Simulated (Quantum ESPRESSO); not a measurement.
# Mo: Eliashberg function

Mo, cubic, space group Im3̄m (No. 229), with a = 3.159 Å. Computed with PBE in Quantum ESPRESSO: phonons by linear response on 4 × 4 × 4 wavevectors, at the computed lattice constants.

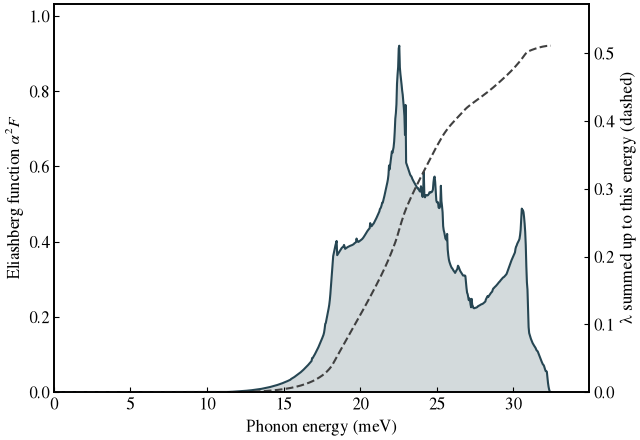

α²F counts the phonons at each energy, weighted by how strongly they scatter electrons at the Fermi level; λ is twice the integral of α²F(ω)/ω. The dashed line ends at λ = 0.51. Half of it comes from phonons under 22.8 meV. The logarithmic mean of the phonon energies, weighted by the coupling, is 22.9 meV.

Wall times in the study that this comes from, which may hold more runs than are used here (PBE, Mo, 1 atom, k-mesh 16×16×16, cutoff 72 Ry, q-mesh 4×4×4), on shared hosts:

| program | run | hardware | wall time |
| --- | --- | --- | --- |
| Quantum ESPRESSO's ph.x | phonons by linear response | 8 MPI ranks of Intel Xeon at 2.70GHz | 35 min |
| Quantum ESPRESSO's matdyn.x | phonon density of states, Eliashberg function | 1 thread of Intel Xeon at 2.70GHz | 59 s |

Each time is that of one step. Some steps read the files of earlier runs, which need not all be listed here.

[This study's Quantum ESPRESSO runs used version 7.5.]
